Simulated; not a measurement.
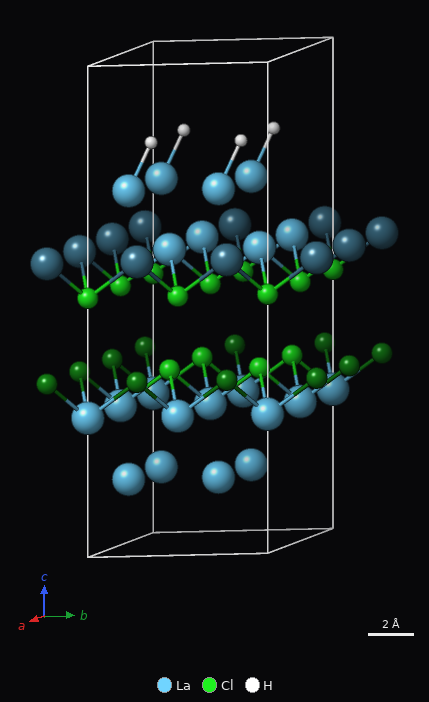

Fig. 1: The structure as given in the input (ball-and-stick view of the 2 × 2 repeat of the cell, with the vacuum cut short, seen slightly off an axis; neighbours outside the cell are drawn fainter). An atom can appear more than once, as a periodic image.

## Geometry relaxation of La4HCl2 (part 1 of 2)

- system: La4HCl2 (slab, 7 atoms in the cell)
- method: DFT PBE, scalar-relativistic, plane waves, PAW, no spin polarisation

The structure derives from an entry of the Crystallography Open Database. The input holds or restrains some coordinates. Forces given for the steps count only the free coordinates. It belongs to a series of runs on one base structure; here: H over the place (0/4, 1/4) of the surface cell, its height relaxed.

**Log**
```
Engine: dft, aarch64-unknown-linux-gnu
Pseudopotentials: kind: paw
Pseudopotential: La, paw, valence charge 11, recommended cutoff 420 eV (normal), La.paw
Pseudopotential: Cl, paw, valence charge 7, recommended cutoff 420 eV (normal), Cl.paw
Pseudopotential: H, paw, valence charge 1, recommended cutoff 420 eV (normal), H.paw
Functional definition: PBE
  parameter kappa = 0.804
  parameter beta = 0.06672455060314922
  exchange = pbe_x(kappa = kappa, mu = beta*pi^2/3)
  correlation = pbe_c(beta = beta)
Crystal: 7 atoms, lattice volume = 459.650 Å³
Basis set: ecut = 420 eV, 8987 PW (Γ), exchange–correlation on 60×60×432 points (8 copies of the dense FFT grid, shifted against one another)
Bands: 37, of which v1, the nominal top of the filled ones, is band 30 counted from 1 (29 counted from 0)
Symmetry: 1 space group operations
Space group: P1 (ITA 1), of the structure as read, at distance tolerance 7.7e-5 Å
k-points: 41 of 81 (time reversal used)
Non-local potential: La, projectors of the file, l = 0: 3, l = 1: 2, l = 2: 2, l = 3: 3
Non-local potential: Cl, projectors of the file, l = 0: 2, l = 1: 2, l = 2: 2
Non-local potential: H, projectors of the file, l = 0: 2, l = 1: 1
PAW form: soft (Blöchl's): semilocal exchange-correlation on the pseudo side does not see the compensation charge
PAW one-centre angular grid: La, 590 points (default); XC on 64 Gauss nodes
PAW one-centre angular grid: Cl, 110 points (default); XC on 64 Gauss nodes
PAW one-centre angular grid: H, 110 points (default); XC on 64 Gauss nodes
Initial density: superposition of atomic densities (neutral atoms: chi_scale 0, normalization atom), corrected by the library's trained network
Initial wavefunctions: pseudopotential atomic-orbital guess
Functional: x = pbe(κ = 0.804, μ = 0.2195149727645171), c = pbe(β = 0.06672455060314922)
SCF iter   1: F=—  HF=-27179.211281 eV  |F-HF|=—  |Δ(HF+E_count)|=         —  Δρ=6.55e-3  dr2=5.02e0  ethr=1.77e-3  p=-0.248 e·Å  D=-9.77e-2 V/Å  ΔV_dip=3.14 eV  dr2_dipole=2.58e0  V_vac-E_F(+/−)=6.24/3.11 eV  ⟨swp⟩=9.3  Hψ=8927  notcnv=0
efield: sawtooth ramp at fractional position 0.9817 (placed from the atoms, in the widest stretch of the axis that holds none; the zero of the levels goes with the place), width 0.0400; the density the first Hamiltonian is built on has a dipole p = -0.248 e·Å; the dipole correction subtracts the counter field D = -9.77e-2 V/Å, which shifts the + side's vacuum level by +3.14 eV against the − side's; the planar-averaged density in the ramp window peaks in size at 5.9e-6 e/Å³
preconditioner: auto → LDOS  [metal: Δε(μ)=0.026 eV  Ē_g=3.782 eV  σ=0.100 eV  W_gap=0.15  n_scr=60 (ndim 8)  ℏωp=8.3 eV  f_vac=0.443  D(μ)=8.11/eV (n_scr^D=24)  β→1.0]
SCF iter   2: F=—  HF=-27179.172392 eV  |F-HF|=—  |Δ(HF+E_count)|=   3.89e-2  Δρ=4.83e-3  dr2=1.71e0  ethr=1.77e-3  p=-0.216 e·Å  D=-8.48e-2 V/Å  ΔV_dip=2.72 eV  dr2_dipole=6.57e-1  V_vac-E_F(+/−)=5.68/2.96 eV  ⟨swp⟩=6.8  Hψ=3188  notcnv=0  defer=59
SCF iter   3: F=—  HF=-27179.119810 eV  |F-HF|=—  |Δ(HF+E_count)|=   5.26e-2  Δρ=1.04e-3  dr2=1.57e-2  ethr=1.77e-3  p=-0.238 e·Å  D=-9.36e-2 V/Å  ΔV_dip=3.00 eV  dr2_dipole=1.24e-3  V_vac-E_F(+/−)=6.00/2.99 eV  ⟨swp⟩=3.3  Hψ=2248  notcnv=0  defer=64
SCF iter   4: F=—  HF=-27179.125068 eV  |F-HF|=—  |Δ(HF+E_count)|=   5.26e-3  Δρ=4.87e-4  dr2=3.70e-3  ethr=2.66e-5  p=-0.244 e·Å  D=-9.59e-2 V/Å  ΔV_dip=3.08 eV  dr2_dipole=1.32e-3  V_vac-E_F(+/−)=6.06/2.98 eV  ⟨swp⟩=2.1  Hψ=1980  notcnv=0  defer=62
SCF iter   5: F=—  HF=-27179.125382 eV  |F-HF|=—  |Δ(HF+E_count)|=   3.14e-4  Δρ=2.96e-4  dr2=5.19e-3  ethr=6.27e-6  p=-0.243 e·Å  D=-9.57e-2 V/Å  ΔV_dip=3.07 eV  dr2_dipole=2.84e-3  V_vac-E_F(+/−)=6.06/2.98 eV  ⟨swp⟩=2.0  Hψ=2026  notcnv=0  defer=61
SCF iter   6: F=—  HF=-27179.125282 eV  |F-HF|=—  |Δ(HF+E_count)|=   9.95e-5  Δρ=1.22e-4  dr2=3.16e-4  ethr=6.27e-6  p=-0.243 e·Å  D=-9.58e-2 V/Å  ΔV_dip=3.07 eV  dr2_dipole=8.96e-5  V_vac-E_F(+/−)=6.06/2.98 eV  ⟨swp⟩=1.0  Hψ=1463  notcnv=0  defer=61
SCF iter   7: F=—  HF=-27179.125317 eV  |F-HF|=—  |Δ(HF+E_count)|=   3.50e-5  Δρ=5.68e-5  dr2=1.04e-4  ethr=5.36e-7  p=-0.243 e·Å  D=-9.58e-2 V/Å  ΔV_dip=3.07 eV  dr2_dipole=3.00e-5  V_vac-E_F(+/−)=6.05/2.98 eV  ⟨swp⟩=2.0  Hψ=1952  notcnv=0  defer=61
SCF iter   8: F=—  HF=-27179.125319 eV  |F-HF|=—  |Δ(HF+E_count)|=   1.33e-6  Δρ=2.36e-5  dr2=2.01e-5  ethr=1.76e-7  p=-0.243 e·Å  D=-9.57e-2 V/Å  ΔV_dip=3.07 eV  dr2_dipole=1.19e-6  V_vac-E_F(+/−)=6.05/2.98 eV  ⟨swp⟩=1.4  Hψ=1479  notcnv=0  defer=61
iter 9 did not close the SCF: its close was put off until two iterations running show no level that it waits for move by more than its bar (scf_convergence_deferred on its scf_iter line)
SCF iter   9: F=-27179.125317 eV  HF=-27179.125319 eV  |F-HF|=2.10e-6  |Δ(HF+E_count)|=   6.89e-7  Δρ=1.25e-5  dr2=2.45e-6  ethr=1.69e-8  p=-0.243 e·Å  D=-9.56e-2 V/Å  ΔV_dip=3.07 eV  dr2_dipole=6.48e-7  V_vac-E_F(+/−)=6.05/2.98 eV  ⟨swp⟩=38.4  Hψ=20809  notcnv=0
SCF iter  10: F=-27179.125318 eV  HF=-27179.125320 eV  |F-HF|=1.12e-6  |Δ(HF+E_count)|=   1.86e-7  Δρ=6.20e-6  dr2=1.02e-6  ethr=4.15e-9  p=-0.243 e·Å  D=-9.57e-2 V/Å  ΔV_dip=3.07 eV  dr2_dipole=3.21e-7  V_vac-E_F(+/−)=6.05/2.98 eV  ⟨swp⟩=15.7  Hψ=13053  notcnv=0
SCF 1 converged in 10 iterations: F = -27179.125318 eV  dr2 = 1.02e-6
  greatest PAW one-centre occupation: 0.974 electrons in one spin orbital (limit 2), on the La atom at site 0 (counted from 0), in its partial waves of l = 0
relax step   1: F+E_penalty+E_count = -27179.12531839 eV  Δ(F+E_penalty+E_count) = +0.000e0 eV  max|allowed force component| = 1.146e0 eV/Å  Δτ_max = 0.0000 Å  (10 SCF iters, dr2 threshold 1.00e-5 eV, accepted)
Initial density: handed on by an earlier stage of this run
Initial wavefunctions: those handed on with the density
iter 1 solved again at ethr=2.18e-4 eV; its pass at ethr=3.10e-3 eV (dr2=1.28e-1 eV) is discarded
SCF iter   1: F=—  HF=-27179.320488 eV  |F-HF|=—  |Δ(HF+E_count)|=         —  Δρ=3.13e-3  dr2=1.31e-1  ethr=2.18e-4  p=-0.243 e·Å  D=-9.57e-2 V/Å  ΔV_dip=3.07 eV  dr2_dipole=3.49e-2  V_vac-E_F(+/−)=6.06/2.99 eV  ⟨swp⟩=1.0  Hψ=4462  notcnv=0  defer=21
efield: sawtooth ramp at fractional position 0.9817 (handed on by an earlier solve), width 0.0400; the density the first Hamiltonian is built on has a dipole p = -0.243 e·Å; the dipole correction subtracts the counter field D = -9.57e-2 V/Å, which shifts the + side's vacuum level by +3.07 eV against the − side's; the planar-averaged density in the ramp window peaks in size at 1.2e-6 e/Å³
preconditioner: auto → LDOS  [metal: Δε(μ)=0.012 eV  Ē_g=3.679 eV  σ=0.100 eV  W_gap=0.07  n_scr=60 (ndim 8)  ℏωp=8.3 eV  f_vac=0.442  D(μ)=11.73/eV (n_scr^D=98)  β→1.0]
SCF iter   2: F=—  HF=-27179.303127 eV  |F-HF|=—  |Δ(HF+E_count)|=   1.74e-2  Δρ=9.25e-4  dr2=1.28e-2  ethr=2.18e-4  p=-0.209 e·Å  D=-8.24e-2 V/Å  ΔV_dip=2.64 eV  dr2_dipole=4.20e-3  V_vac-E_F(+/−)=5.62/2.98 eV  ⟨swp⟩=3.6  Hψ=2446  notcnv=0  defer=22
SCF iter   3: F=—  HF=-27179.303986 eV  |F-HF|=—  |Δ(HF+E_count)|=   8.59e-4  Δρ=3.38e-4  dr2=2.16e-3  ethr=2.16e-5  p=-0.213 e·Å  D=-8.40e-2 V/Å  ΔV_dip=2.69 eV  dr2_dipole=4.27e-4  V_vac-E_F(+/−)=5.68/2.98 eV  ⟨swp⟩=2.6  Hψ=2654  notcnv=0  defer=28
SCF iter   4: F=—  HF=-27179.303859 eV  |F-HF|=—  |Δ(HF+E_count)|=   1.28e-4  Δρ=8.63e-5  dr2=7.36e-5  ethr=3.67e-6  p=-0.213 e·Å  D=-8.39e-2 V/Å  ΔV_dip=2.69 eV  dr2_dipole=7.23e-6  V_vac-E_F(+/−)=5.67/2.98 eV  ⟨swp⟩=2.0  Hψ=2249  notcnv=0  defer=27
SCF iter   5: F=-27179.303833 eV  HF=-27179.303858 eV  |F-HF|=2.55e-5  |Δ(HF+E_count)|=   1.27e-7  Δρ=4.11e-5  dr2=3.41e-5  ethr=1.25e-7  p=-0.213 e·Å  D=-8.38e-2 V/Å  ΔV_dip=2.69 eV  dr2_dipole=9.74e-7  V_vac-E_F(+/−)=5.67/2.98 eV  ⟨swp⟩=33.3  Hψ=21093  notcnv=0
SCF 2 converged in 5 iterations: F = -27179.303833 eV  dr2 = 3.41e-5
relax step   2: F+E_penalty+E_count = -27179.30383292 eV  Δ(F+E_penalty+E_count) = -1.785e-1 eV  max|allowed force component| = 6.345e-1 eV/Å  Δτ_max = 0.1950 Å  (5 SCF iters, dr2 threshold 8.20e-5 eV, accepted)
SCF iter   1: F=—  HF=-27179.373179 eV  |F-HF|=—  |Δ(HF+E_count)|=         —  Δρ=3.76e-3  dr2=1.69e-1  ethr=2.12e-3  p=-0.213 e·Å  D=-8.38e-2 V/Å  ΔV_dip=2.69 eV  dr2_dipole=3.53e-2  V_vac-E_F(+/−)=5.68/2.99 eV  ⟨swp⟩=2.6  Hψ=2658  notcnv=0  defer=14
efield: sawtooth ramp at fractional position 0.9817 (handed on by an earlier solve), width 0.0400; the density the first Hamiltonian is built on has a dipole p = -0.213 e·Å; the dipole correction subtracts the counter field D = -8.38e-2 V/Å, which shifts the + side's vacuum level by +2.69 eV against the − side's; the planar-averaged density in the ramp window peaks in size at 7.3e-7 e/Å³
preconditioner: auto → LDOS  [metal: Δε(μ)=0.004 eV  Ē_g=3.709 eV  σ=0.100 eV  W_gap=0.02  n_scr=60 (ndim 8)  ℏωp=8.3 eV  f_vac=0.447  D(μ)=11.57/eV (n_scr^D=86)  β→1.0]
SCF iter   2: F=—  HF=-27179.349844 eV  |F-HF|=—  |Δ(HF+E_count)|=   2.33e-2  Δρ=1.11e-3  dr2=1.90e-2  ethr=2.86e-4  p=-0.168 e·Å  D=-6.60e-2 V/Å  ΔV_dip=2.12 eV  dr2_dipole=6.60e-3  V_vac-E_F(+/−)=5.10/2.98 eV  ⟨swp⟩=4.0  Hψ=2898  notcnv=0  defer=23
SCF iter   3: F=—  HF=-27179.350131 eV  |F-HF|=—  |Δ(HF+E_count)|=   2.87e-4  Δρ=3.71e-4  dr2=3.31e-3  ethr=3.23e-5  p=-0.174 e·Å  D=-6.86e-2 V/Å  ΔV_dip=2.20 eV  dr2_dipole=1.07e-3  V_vac-E_F(+/−)=5.18/2.98 eV  ⟨swp⟩=3.0  Hψ=2712  notcnv=0  defer=21
SCF iter   4: F=—  HF=-27179.350000 eV  |F-HF|=—  |Δ(HF+E_count)|=   1.32e-4  Δρ=1.18e-4  dr2=4.24e-4  ethr=5.62e-6  p=-0.174 e·Å  D=-6.85e-2 V/Å  ΔV_dip=2.20 eV  dr2_dipole=1.62e-4  V_vac-E_F(+/−)=5.18/2.98 eV  ⟨swp⟩=2.0  Hψ=1994  notcnv=0  defer=21
SCF iter   5: F=—  HF=-27179.349998 eV  |F-HF|=—  |Δ(HF+E_count)|=   1.57e-6  Δρ=6.26e-5  dr2=1.09e-4  ethr=7.18e-7  p=-0.174 e·Å  D=-6.84e-2 V/Å  ΔV_dip=2.19 eV  dr2_dipole=2.41e-5  V_vac-E_F(+/−)=5.18/2.98 eV  ⟨swp⟩=2.0  Hψ=1662  notcnv=0  defer=21
SCF iter   6: F=-27179.349997 eV  HF=-27179.350000 eV  |F-HF|=2.67e-6  |Δ(HF+E_count)|=   1.23e-6  Δρ=1.96e-5  dr2=4.37e-6  ethr=4.27e-8  p=-0.174 e·Å  D=-6.83e-2 V/Å  ΔV_dip=2.19 eV  dr2_dipole=9.15e-7  V_vac-E_F(+/−)=5.18/2.98 eV  ⟨swp⟩=28.0  Hψ=17190  notcnv=0
SCF 3 converged in 6 iterations: F = -27179.349997 eV  dr2 = 4.37e-6
  Residual-converged pass: ⟨swp⟩=1.1  Hψ=1686  notcnv=0  max |occ|·‖R‖ = 6.9e-9 eV (tolerance 1.0e-8 eV)  dr2=4.37e-6  dr2_onsite=1.41e-7  max |Δocc| = 3.9e-10
relax step   3: F+E_penalty+E_count = -27179.34999687 eV  Δ(F+E_penalty+E_count) = -4.616e-2 eV  max|allowed force component| = 2.140e-1 eV/Å  Δτ_max = 0.1906 Å  (6 SCF iters, dr2 threshold 2.52e-5 eV, accepted)
SCF iter   1: F=—  HF=-27179.355645 eV  |F-HF|=—  |Δ(HF+E_count)|=         —  Δρ=1.05e-3  dr2=1.22e-2  ethr=1.88e-4  p=-0.174 e·Å  D=-6.83e-2 V/Å  ΔV_dip=2.19 eV  dr2_dipole=1.58e-3  V_vac-E_F(+/−)=5.17/2.98 eV  ⟨swp⟩=2.0  Hψ=2490  notcnv=0  defer=2
efield: sawtooth ramp at fractional position 0.9817 (handed on by an earlier solve), width 0.0400; the density the first Hamiltonian is built on has a dipole p = -0.174 e·Å; the dipole correction subtracts the counter field D = -6.83e-2 V/Å, which shifts the + side's vacuum level by +2.19 eV against the − side's; the planar-averaged density in the ramp window peaks in size at 1.2e-6 e/Å³
preconditioner: auto → LDOS  [metal: Δε(μ)=0.004 eV  Ē_g=3.711 eV  σ=0.100 eV  W_gap=0.02  n_scr=60 (ndim 8)  ℏωp=8.3 eV  f_vac=0.447  D(μ)=11.32/eV (n_scr^D=86)  β→1.0]
SCF iter   2: F=—  HF=-27179.353914 eV  |F-HF|=—  |Δ(HF+E_count)|=   1.73e-3  Δρ=3.03e-4  dr2=1.98e-3  ethr=2.07e-5  p=-0.186 e·Å  D=-7.33e-2 V/Å  ΔV_dip=2.35 eV  dr2_dipole=8.20e-4  V_vac-E_F(+/−)=5.33/2.98 eV  ⟨swp⟩=2.2  Hψ=2576  notcnv=0  defer=5
SCF iter   3: F=—  HF=-27179.354130 eV  |F-HF|=—  |Δ(HF+E_count)|=   2.15e-4  Δρ=8.66e-5  dr2=1.51e-4  ethr=3.36e-6  p=-0.184 e·Å  D=-7.25e-2 V/Å  ΔV_dip=2.33 eV  dr2_dipole=4.61e-5  V_vac-E_F(+/−)=5.31/2.98 eV  ⟨swp⟩=2.0  Hψ=2173  notcnv=0  defer=5
SCF iter   4: F=—  HF=-27179.354130 eV  |F-HF|=—  |Δ(HF+E_count)|=   6.90e-7  Δρ=2.56e-5  dr2=1.08e-5  ethr=2.56e-7  p=-0.184 e·Å  D=-7.26e-2 V/Å  ΔV_dip=2.33 eV  dr2_dipole=3.54e-6  V_vac-E_F(+/−)=5.31/2.98 eV  ⟨swp⟩=2.0  Hψ=2147  notcnv=0  defer=5
SCF iter   5: F=—  HF=-27179.354132 eV  |F-HF|=—  |Δ(HF+E_count)|=   1.41e-6  Δρ=1.52e-5  dr2=6.99e-6  ethr=8.82e-9  p=-0.184 e·Å  D=-7.26e-2 V/Å  ΔV_dip=2.33 eV  dr2_dipole=2.01e-6  V_vac-E_F(+/−)=5.31/2.98 eV  ⟨swp⟩=25.5  Hψ=17148  notcnv=0
SCF iter   6: F=-27179.354132 eV  HF=-27179.354132 eV  |F-HF|=4.33e-7  |Δ(HF+E_count)|=   1.65e-7  Δρ=5.29e-6  dr2=4.96e-7  ethr=8.82e-9  p=-0.184 e·Å  D=-7.26e-2 V/Å  ΔV_dip=2.33 eV  dr2_dipole=1.59e-7  V_vac-E_F(+/−)=5.31/2.98 eV  ⟨swp⟩=16.6  Hψ=13124  notcnv=0
SCF 4 converged in 6 iterations: F = -27179.354132 eV  dr2 = 4.96e-7
  Residual-converged pass: ⟨swp⟩=1.0  Hψ=1682  notcnv=0  max |occ|·‖R‖ = 7.0e-9 eV (tolerance 1.0e-8 eV)  dr2=4.96e-7  dr2_onsite=1.35e-8  max |Δocc| = 7.8e-11
relax step   4: F+E_penalty+E_count = -27179.35413152 eV  Δ(F+E_penalty+E_count) = -4.135e-3 eV  max|allowed force component| = 4.059e-2 eV/Å  Δτ_max = 0.0489 Å  (6 SCF iters, dr2 threshold 5.21e-6 eV, accepted)
SCF iter   1: F=—  HF=-27179.354153 eV  |F-HF|=—  |Δ(HF+E_count)|=         —  Δρ=1.69e-4  dr2=3.10e-4  ethr=5.71e-6  p=-0.184 e·Å  D=-7.26e-2 V/Å  ΔV_dip=2.33 eV  dr2_dipole=4.23e-5  V_vac-E_F(+/−)=5.31/2.98 eV  ⟨swp⟩=2.0  Hψ=2289  notcnv=0
efield: sawtooth ramp at fractional position 0.9817 (handed on by an earlier solve), width 0.0400; the density the first Hamiltonian is built on has a dipole p = -0.184 e·Å; the dipole correction subtracts the counter field D = -7.26e-2 V/Å, which shifts the + side's vacuum level by +2.33 eV against the − side's; the planar-averaged density in the ramp window peaks in size at 1.3e-6 e/Å³
preconditioner: auto → LDOS  [metal: Δε(μ)=0.003 eV  Ē_g=3.710 eV  σ=0.100 eV  W_gap=0.02  n_scr=60 (ndim 8)  ℏωp=8.3 eV  f_vac=0.447  D(μ)=11.37/eV (n_scr^D=86)  β→1.0]
SCF iter   2: F=—  HF=-27179.354106 eV  |F-HF|=—  |Δ(HF+E_count)|=   4.76e-5  Δρ=4.67e-5  dr2=4.69e-5  ethr=5.26e-7  p=-0.182 e·Å  D=-7.18e-2 V/Å  ΔV_dip=2.30 eV  dr2_dipole=1.91e-5  V_vac-E_F(+/−)=5.29/2.98 eV  ⟨swp⟩=2.0  Hψ=2401  notcnv=0
SCF iter   3: F=—  HF=-27179.354299 eV  |F-HF|=—  |Δ(HF+E_count)|=   1.93e-4  Δρ=1.36e-5  dr2=4.11e-6  ethr=7.95e-8  p=-0.183 e·Å  D=-7.19e-2 V/Å  ΔV_dip=2.31 eV  dr2_dipole=1.37e-6  V_vac-E_F(+/−)=5.29/2.98 eV  ⟨swp⟩=2.0  Hψ=2136  notcnv=0
SCF iter   4: F=—  HF=-27179.354299 eV  |F-HF|=—  |Δ(HF+E_count)|=   3.17e-7  Δρ=3.96e-6  dr2=2.91e-7  ethr=6.96e-9  p=-0.183 e·Å  D=-7.19e-2 V/Å  ΔV_dip=2.31 eV  dr2_dipole=1.05e-7  V_vac-E_F(+/−)=5.29/2.98 eV  ⟨swp⟩=2.0  Hψ=2150  notcnv=0
SCF iter   5: F=—  HF=-27179.354299 eV  |F-HF|=—  |Δ(HF+E_count)|=   4.90e-8  Δρ=2.35e-6  dr2=1.63e-7  ethr=1.69e-10  p=-0.183 e·Å  D=-7.19e-2 V/Å  ΔV_dip=2.31 eV  dr2_dipole=4.01e-8  V_vac-E_F(+/−)=5.29/2.98 eV  ⟨swp⟩=18.6  Hψ=12624  notcnv=0
SCF iter   6: F=-27179.354299 eV  HF=-27179.354299 eV  |F-HF|=1.55e-9  |Δ(HF+E_count)|=   1.34e-8  Δρ=7.84e-7  dr2=1.04e-8  ethr=1.69e-10  p=-0.183 e·Å  D=-7.19e-2 V/Å  ΔV_dip=2.31 eV  dr2_dipole=2.99e-9  V_vac-E_F(+/−)=5.29/2.98 eV  ⟨swp⟩=11.2  Hψ=9802  notcnv=0
SCF 5 converged in 6 iterations: F = -27179.354299 eV  dr2 = 1.04e-8
relax step   5: F+E_penalty+E_count = -27179.35429917 eV  Δ(F+E_penalty+E_count) = -1.676e-4 eV  max|allowed force component| = 3.211e-4 eV/Å  Δτ_max = 0.0081 Å  (6 SCF iters, accepted)
```

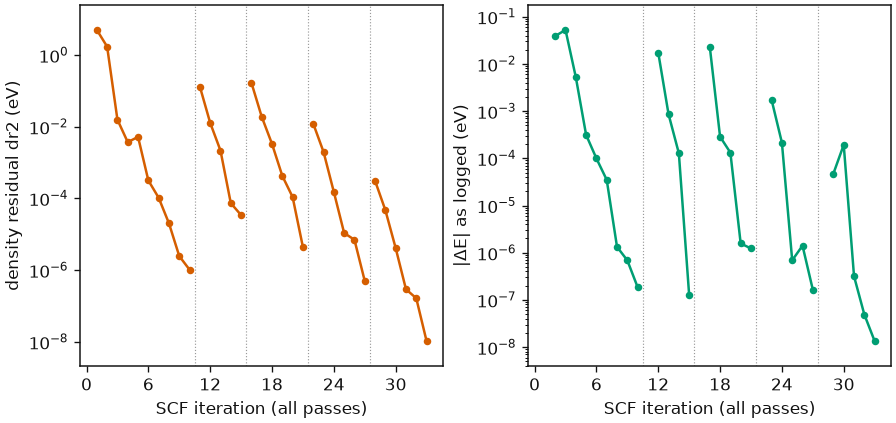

Fig. 2: Convergence of the self-consistent field: density residual dr2 and size of the energy change against the SCF iteration. The dotted lines part the SCF passes of the relaxation: geometry steps, rejected trials and re-solves on a re-selected basis. The 5 passes take 5 to 10 iterations each, 33 in all.

Run time: the PBE relaxation behind this (7 atoms in its input) needed 5.1 min (wall time) on 2 threads of Arm Neoverse V1, with a peak memory of 0.98 GiB. Launch command: `dft run input.yaml --threads 2 --pin off --max-ram 5632MiB --backend cpu --events-out ev --progress --plain --runs-dir out`. The host was shared, so the time is rough. The program was a development build.
